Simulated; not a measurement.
# Run report: C3H9FSi, molecular dynamics (part 1 of 2)

The run: molecular dynamics of C3H9FSi. Method and program: RKS PBE-d3bj/def2-SVP.

The geometry comes from this level: PBE0-D4/def2-TZVP. Figures and captions count atoms from 1; the log counts them from 0 in places.

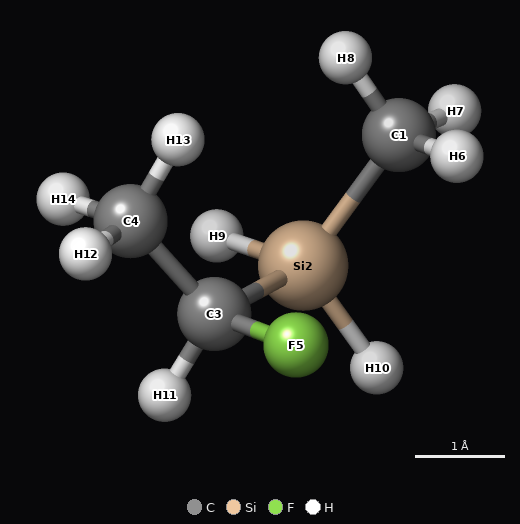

The input geometry (ball-and-stick view, seen at a tilt; atoms are numbered from 1 in the order of the input).

## Results in brief

| quantity | value |
| --- | --- |
| outcome | finished |
| mean temperature over the second half | 166 K |
| trajectory | 50 steps, 25 fs |
| ensemble | nvt_langevin |
| temperature in the input | 300 K |
| time step | 0.5 fs |
| potential energy (last step) | −13834.0069 eV |
| mean-field energy (last step) | −13833.7266 eV |
| dispersion energy (last step) | −0.2803 eV |
| SCF solution under orbital rotations (last step) | stable |
| largest force (length of the vector) (last step) | 1.759 eV/Å |
| dipole moment (last step) | 1.14 D |
| hardware | 4 threads of Arm Neoverse V2, 23 GiB of memory available, shared host |
| wall time | 57 s (CPU time 3.5 min) |
| peak memory | 0.58 GiB |

## Remarks

So short a trajectory is not equilibrated. The logged temperature at the start can lie below the typed one, since it is counted over all degrees of freedom. The temperature stays far from the 300 K of the thermostat over the second half: the run isn't equilibrated.

## Input file
```yaml
crystal:
  periodic: [false, false, false]
  atoms:
    - {symbol: C, position_ang: [-1.558002, 0.815941, 0.850908]}
    - {symbol: Si, position_ang: [-0.302227, 1.039399, -0.512630]}
    - {symbol: C, position_ang: [1.180685, -0.125912, -0.252301]}
    - {symbol: C, position_ang: [0.840329, -1.596628, -0.258918]}
    - {symbol: F, position_ang: [1.757675, 0.197326, 0.988384]}
    - {symbol: H, position_ang: [-1.088820, 0.976726, 1.824130]}
    - {symbol: H, position_ang: [-2.377193, 1.530531, 0.744893]}
    - {symbol: H, position_ang: [-1.984488, -0.189487, 0.838014]}
    - {symbol: H, position_ang: [-0.893576, 0.724380, -1.845022]}
    - {symbol: H, position_ang: [0.202103, 2.438644, -0.541545]}
    - {symbol: H, position_ang: [1.947076, 0.078891, -1.009918]}
    - {symbol: H, position_ang: [1.730653, -2.199577, -0.063730]}
    - {symbol: H, position_ang: [0.092941, -1.835344, 0.501193]}
    - {symbol: H, position_ang: [0.439943, -1.883989, -1.234660]}
basis:
  gaussian: {orbitals: def2-SVP}
hamiltonian: {xc: {name: PBE}, dispersion: d3bj}
md: {timestep: 0.5 fs, n_steps: 50, ensemble: nvt_langevin, temperature: 300, initial_velocities: maxwell_boltzmann, friction: 0.01, seed: 64}
```

Run as:
```bash
dft run in.yaml --threads 4 --pin off --events-out ev --progress --plain --max-ram 10444MiB
```

## The program's output
```
Functional definition: PBE
  name "PBE"
  cite "Perdew, Burke & Ernzerhof, Phys. Rev. Lett. 77, 3865 (1996) doi:10.1103/PhysRevLett.77.3865"
  parent pbe
  parameter kappa = 0.804
  parameter beta = 0.06672455060314922
  exchange = pbe_x(kappa = kappa, mu = beta*pi^2/3)
  correlation = pbe_c(beta = beta)
1340 factors; their error is unknown
mean field evaluation 1: about -13821.8936 eV, gradient 7.0e1 eV
mean field evaluation 2: about -13807.1468 eV, gradient 9.7e1 eV
mean field evaluation 4: about -13833.9804 eV, gradient 4.7e0 eV
mean field evaluation 8: about -13834.0244 eV, gradient 3.6e-1 eV
mean field evaluation 16: about -13833.9454 eV, gradient 2.2e-3 eV
mean field -13833.94539733 eV, -508.3881163671 hartree, gradient 2.2e-5 eV, S^2 0.000000; 0 other end points of the search recorded, 0 dependent functions left out
the calculation of the forces begins
reference -13833.94543325 eV, -508.3881176868 hartree; 25, 25 occupied and 94, 94 virtual orbitals, 1340 factors
md step     0: t =     0.00 fs  T =   278.6 K  F+E_penalty+E_count = -13834.23071212 eV  E_kin = 0.504114 eV  (29 SCF iters)
these checks for a lower state are left out or cut short: starts, cluster_reference, orbital_swaps, neighbouring_geometries, increment
1340 factors; their error is unknown
mean field -13833.94436125 eV, -508.3880782915 hartree, gradient 1.8e-5 eV, S^2 0.000000; 0 other end points of the search recorded, 0 dependent functions left out
the calculation of the forces begins
reference -13833.94439726 eV, -508.3880796151 hartree; 25, 25 occupied and 94, 94 virtual orbitals, 1340 factors
md step     1: t =     0.50 fs  T =   263.7 K  F+E_penalty+E_count = -13834.22946990 eV  E_kin = 0.477183 eV  (30 SCF iters)
[... from here on the SCF iterations and repeated set-up lines of each step are left out, up to the last step ...]
md step     2: t =     1.00 fs  T =   249.8 K  F+E_penalty+E_count = -13834.20600215 eV  E_kin = 0.451971 eV  (29 SCF iters)
md step     3: t =     1.50 fs  T =   220.6 K  F+E_penalty+E_count = -13834.16963830 eV  E_kin = 0.399183 eV  (29 SCF iters)
md step     4: t =     2.00 fs  T =   197.1 K  F+E_penalty+E_count = -13834.13503255 eV  E_kin = 0.356718 eV  (30 SCF iters)
md step     5: t =     2.50 fs  T =   186.0 K  F+E_penalty+E_count = -13834.11050154 eV  E_kin = 0.336505 eV  (30 SCF iters)
md step     6: t =     3.00 fs  T =   173.7 K  F+E_penalty+E_count = -13834.09262609 eV  E_kin = 0.314302 eV  (30 SCF iters)
md step     7: t =     3.50 fs  T =   158.5 K  F+E_penalty+E_count = -13834.07863602 eV  E_kin = 0.286905 eV  (31 SCF iters)
md step     8: t =     4.00 fs  T =   156.9 K  F+E_penalty+E_count = -13834.06838723 eV  E_kin = 0.283967 eV  (31 SCF iters)
md step     9: t =     4.50 fs  T =   141.2 K  F+E_penalty+E_count = -13834.06010660 eV  E_kin = 0.255432 eV  (32 SCF iters)
md step    10: t =     5.00 fs  T =   136.1 K  F+E_penalty+E_count = -13834.05484163 eV  E_kin = 0.246217 eV  (32 SCF iters)
md step    11: t =     5.50 fs  T =   137.9 K  F+E_penalty+E_count = -13834.05223370 eV  E_kin = 0.249486 eV  (32 SCF iters)
md step    12: t =     6.00 fs  T =   140.6 K  F+E_penalty+E_count = -13834.04956004 eV  E_kin = 0.254523 eV  (32 SCF iters)
md step    13: t =     6.50 fs  T =   139.2 K  F+E_penalty+E_count = -13834.04131410 eV  E_kin = 0.251815 eV  (31 SCF iters)
md step    14: t =     7.00 fs  T =   127.4 K  F+E_penalty+E_count = -13834.02417610 eV  E_kin = 0.230592 eV  (32 SCF iters)
md step    15: t =     7.50 fs  T =   120.3 K  F+E_penalty+E_count = -13834.00084248 eV  E_kin = 0.217695 eV  (32 SCF iters)
md step    16: t =     8.00 fs  T =   107.2 K  F+E_penalty+E_count = -13833.97617786 eV  E_kin = 0.193993 eV  (32 SCF iters)
md step    17: t =     8.50 fs  T =    91.9 K  F+E_penalty+E_count = -13833.95484028 eV  E_kin = 0.166307 eV  (31 SCF iters)
md step    18: t =     9.00 fs  T =    93.9 K  F+E_penalty+E_count = -13833.94613949 eV  E_kin = 0.169964 eV  (30 SCF iters)
md step    19: t =     9.50 fs  T =   106.2 K  F+E_penalty+E_count = -13833.95476050 eV  E_kin = 0.192125 eV  (31 SCF iters)
md step    20: t =    10.00 fs  T =   115.4 K  F+E_penalty+E_count = -13833.97780156 eV  E_kin = 0.208847 eV  (31 SCF iters)
md step    21: t =    10.50 fs  T =   132.5 K  F+E_penalty+E_count = -13834.00677484 eV  E_kin = 0.239809 eV  (31 SCF iters)
md step    22: t =    11.00 fs  T =   149.6 K  F+E_penalty+E_count = -13834.03183717 eV  E_kin = 0.270804 eV  (32 SCF iters)
md step    23: t =    11.50 fs  T =   163.1 K  F+E_penalty+E_count = -13834.04605376 eV  E_kin = 0.295199 eV  (31 SCF iters)
md step    24: t =    12.00 fs  T =   165.4 K  F+E_penalty+E_count = -13834.04723319 eV  E_kin = 0.299341 eV  (31 SCF iters)
md step    25: t =    12.50 fs  T =   162.3 K  F+E_penalty+E_count = -13834.03799768 eV  E_kin = 0.293622 eV  (31 SCF iters)
md step    26: t =    13.00 fs  T =   153.9 K  F+E_penalty+E_count = -13834.02375349 eV  E_kin = 0.278553 eV  (32 SCF iters)
md step    27: t =    13.50 fs  T =   149.8 K  F+E_penalty+E_count = -13834.00972827 eV  E_kin = 0.271161 eV  (31 SCF iters)
md step    28: t =    14.00 fs  T =   137.8 K  F+E_penalty+E_count = -13833.99966827 eV  E_kin = 0.249305 eV  (31 SCF iters)
md step    29: t =    14.50 fs  T =   136.9 K  F+E_penalty+E_count = -13833.99576293 eV  E_kin = 0.247730 eV  (30 SCF iters)
md step    30: t =    15.00 fs  T =   144.1 K  F+E_penalty+E_count = -13833.99673014 eV  E_kin = 0.260801 eV  (31 SCF iters)
md step    31: t =    15.50 fs  T =   137.6 K  F+E_penalty+E_count = -13834.00236592 eV  E_kin = 0.248968 eV  (31 SCF iters)
md step    32: t =    16.00 fs  T =   140.6 K  F+E_penalty+E_count = -13834.01404770 eV  E_kin = 0.254421 eV  (31 SCF iters)
md step    33: t =    16.50 fs  T =   152.8 K  F+E_penalty+E_count = -13834.02997087 eV  E_kin = 0.276566 eV  (32 SCF iters)
md step    34: t =    17.00 fs  T =   163.2 K  F+E_penalty+E_count = -13834.04754423 eV  E_kin = 0.295259 eV  (31 SCF iters)
md step    35: t =    17.50 fs  T =   167.2 K  F+E_penalty+E_count = -13834.06118346 eV  E_kin = 0.302620 eV  (31 SCF iters)
md step    36: t =    18.00 fs  T =   171.0 K  F+E_penalty+E_count = -13834.06529135 eV  E_kin = 0.309384 eV  (31 SCF iters)
md step    37: t =    18.50 fs  T =   186.4 K  F+E_penalty+E_count = -13834.05503623 eV  E_kin = 0.337378 eV  (31 SCF iters)
md step    38: t =    19.00 fs  T =   171.4 K  F+E_penalty+E_count = -13834.02875657 eV  E_kin = 0.310210 eV  (30 SCF iters)
md step    39: t =    19.50 fs  T =   150.1 K  F+E_penalty+E_count = -13833.99300046 eV  E_kin = 0.271565 eV  (32 SCF iters)
md step    40: t =    20.00 fs  T =   131.8 K  F+E_penalty+E_count = -13833.96083125 eV  E_kin = 0.238591 eV  (31 SCF iters)
md step    41: t =    20.50 fs  T =   130.7 K  F+E_penalty+E_count = -13833.94727698 eV  E_kin = 0.236554 eV  (31 SCF iters)
md step    42: t =    21.00 fs  T =   138.2 K  F+E_penalty+E_count = -13833.95941214 eV  E_kin = 0.250035 eV  (31 SCF iters)
md step    43: t =    21.50 fs  T =   154.3 K  F+E_penalty+E_count = -13833.99257306 eV  E_kin = 0.279146 eV  (31 SCF iters)
md step    44: t =    22.00 fs  T =   181.4 K  F+E_penalty+E_count = -13834.03310560 eV  E_kin = 0.328207 eV  (31 SCF iters)
md step    45: t =    22.50 fs  T =   204.5 K  F+E_penalty+E_count = -13834.06732172 eV  E_kin = 0.370151 eV  (30 SCF iters)
md step    46: t =    23.00 fs  T =   216.6 K  F+E_penalty+E_count = -13834.08772453 eV  E_kin = 0.391934 eV  (30 SCF iters)
md step    47: t =    23.50 fs  T =   220.2 K  F+E_penalty+E_count = -13834.09169652 eV  E_kin = 0.398394 eV  (30 SCF iters)
md step    48: t =    24.00 fs  T =   220.5 K  F+E_penalty+E_count = -13834.07748505 eV  E_kin = 0.399036 eV  (30 SCF iters)
md step    49: t =    24.50 fs  T =   204.8 K  F+E_penalty+E_count = -13834.04702097 eV  E_kin = 0.370575 eV  (29 SCF iters)
these checks for a lower state are left out or cut short: starts, cluster_reference, orbital_swaps, neighbouring_geometries, increment
1340 factors; their error is unknown
mean field -13833.72651822 eV, -508.3800727078 hartree, gradient 1.7e-5 eV, S^2 0.000000; 0 other end points of the search recorded, 0 dependent functions left out
the calculation of the forces begins
reference -13833.72655410 eV, -508.3800740264 hartree; 25, 25 occupied and 94, 94 virtual orbitals, 1340 factors
1340 factors; their error is unknown
mean field evaluation 416: about -13805.3284 eV, gradient 9.9e1 eV
mean field -13833.72651822 eV, -508.3800727078 hartree, gradient 1.9e-5 eV, S^2 0.000000; 1 other end points of the search recorded, 0 dependent functions left out
the calculation of the forces begins
reference -13833.72655410 eV, -508.3800740264 hartree; 25, 25 occupied and 94, 94 virtual orbitals, 1340 factors
md step    50: t =    25.00 fs  T =   184.0 K  F+E_penalty+E_count = -13834.00682705 eV  E_kin = 0.332973 eV  (30 SCF iters)
```

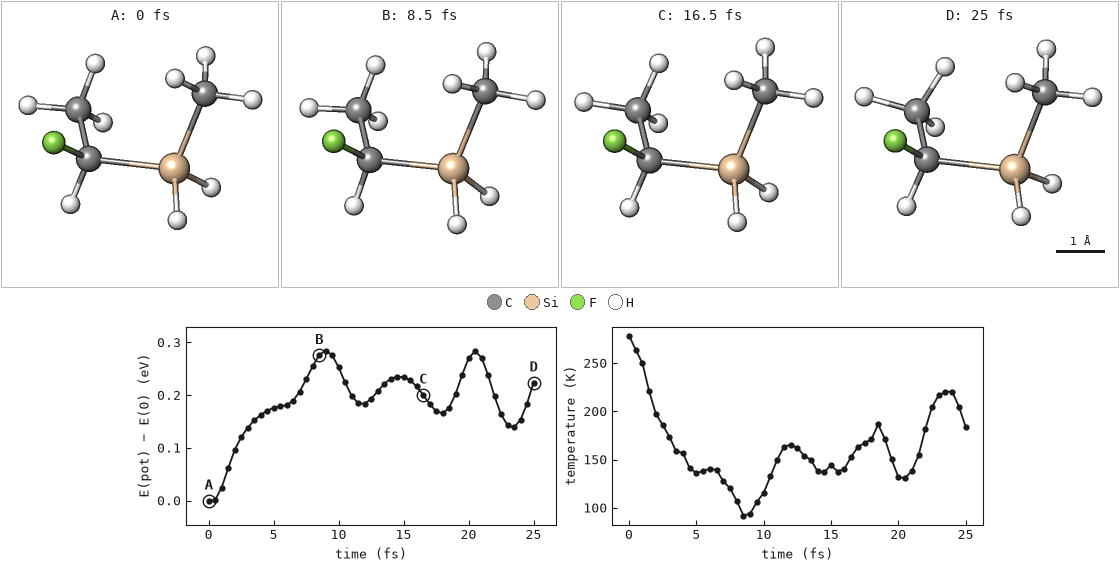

Frames of the molecular dynamics (ball-and-stick, seen at a tilt) above the curves, on which the letters mark them. The trajectory kept here has 51 frames over 25 fs. The temperature starts at 279 K, ranges from 92 to 279 K and averages 166 K over the second half. The potential energy ends 0.224 eV above its first value. After an unweighted best fit of the last frame on the first, the root-mean-square displacement is 0.14 Å, and H13 has moved furthest (0.25 Å).

```
Total energy: -13834.00686293 eV, -508.3903751860 hartree
Atom 0 at    -1.586709     0.847208     0.843179 Å, force     0.894274    -0.419392     0.274576 eV/Å
Atom 1 at    -0.277544     1.018682    -0.589088 Å, force    -0.753157    -0.637230     1.106870 eV/Å
Atom 2 at     1.237392    -0.142754    -0.222531 Å, force     0.079060    -0.057818    -1.464341 eV/Å
Atom 3 at     0.889378    -1.618152    -0.272796 Å, force    -0.591844    -1.305268     1.019394 eV/Å
Atom 4 at     1.691147     0.167390     1.028351 Å, force     0.387789     0.408112     1.391754 eV/Å
Atom 5 at    -1.086464     1.138106     1.811073 Å, force    -0.118895    -0.343112    -0.444105 eV/Å
Atom 6 at    -2.404462     1.557067     0.738444 Å, force    -0.480197     0.578173    -0.349287 eV/Å
Atom 7 at    -2.078666    -0.148977     0.972901 Å, force     0.392173     0.156402    -0.101088 eV/Å
Atom 8 at    -0.888703     0.612016    -1.893892 Å, force     0.014248     0.141661    -0.234279 eV/Å
Atom 9 at     0.124271     2.443692    -0.497160 Å, force     0.244074     0.321421    -0.295578 eV/Å
Atom 10 at     2.080055     0.078634    -0.938738 Å, force    -0.286376    -0.059280     0.070990 eV/Å
Atom 11 at     1.719607    -2.303989     0.189274 Å, force    -1.082847     1.101520    -0.669017 eV/Å
Atom 12 at    -0.075896    -1.771125     0.350635 Å, force     1.155421    -0.111231    -0.645201 eV/Å
Atom 13 at     0.664883    -1.983932    -1.308933 Å, force     0.146275     0.226042     0.339311 eV/Å
Dipole moment:    -0.106746    -0.117810    -0.176283 e Å
```

## Trajectory as extended XYZ (Å, eV, eV/Å), 15 of the 51 frames kept, from step=0 to step=50
```
14
Properties=species:S:1:pos:R:3:forces:R:3 step=0 time_fs=0.0 energy=-13834.23071 temperature=278.6
C    -1.5580    0.8159    0.8509    0.1329   0.0418  -0.1550
Si   -0.3022    1.0394   -0.5126    0.0513   0.0041  -0.0606
C     1.1807   -0.1259   -0.2523   -0.0947  -0.0863   0.2675
C     0.8403   -1.5966   -0.2589    0.0293   0.2502  -0.1068
F     1.7577    0.1973    0.9884    0.0740   0.1544   0.3594
H    -1.0888    0.9767    1.8241    0.2535   0.0678   0.4799
H    -2.3772    1.5305    0.7449   -0.4114   0.3543  -0.0468
H    -1.9845   -0.1895    0.8380   -0.2110  -0.5069  -0.0037
H    -0.8936    0.7244   -1.8450   -0.1468  -0.0468  -0.2857
H     0.2021    2.4386   -0.5415    0.1018   0.2921   0.0092
H     1.9471    0.0789   -1.0099    0.3597   0.1016  -0.4880
H     1.7307   -2.1996   -0.0637    0.4424  -0.3085   0.1120
H     0.0929   -1.8353    0.5012   -0.3762  -0.1294   0.3880
H     0.4399   -1.8840   -1.2347   -0.2048  -0.1882  -0.4694
14
Properties=species:S:1:pos:R:3:forces:R:3 step=4 time_fs=2.0 energy=-13834.13503 temperature=197.1
C    -1.5712    0.8179    0.8566    1.8084  -0.8209   0.0916
Si   -0.2956    1.0352   -0.5164   -0.0916   0.5682  -0.1776
C     1.1775   -0.1260   -0.2576    0.5013   0.2179   0.0164
C     0.8362   -1.5867   -0.2659    0.8173  -1.1875   1.2749
F     1.7538    0.1938    1.0005   -0.0442   0.0486  -0.1501
H    -1.0390    1.0198    1.8160   -0.2995  -0.2101  -0.0956
H    -2.3581    1.5042    0.7249   -1.5247   1.4540  -0.1302
H    -2.0104   -0.1875    0.8280    0.0155  -0.3685   0.1947
H    -0.8459    0.7584   -1.8834   -0.1621  -0.1188  -0.1248
H     0.2290    2.4586   -0.5817   -0.0843  -0.1739   0.1553
H     1.9449    0.0868   -1.0483   -0.0815  -0.0228   0.1889
H     1.7859   -2.2059   -0.0374   -1.0833   0.6144  -0.1914
H     0.0650   -1.8359    0.5257    0.4862   0.1168  -0.4956
H     0.4621   -1.9195   -1.2343   -0.2575  -0.1174  -0.5565
```
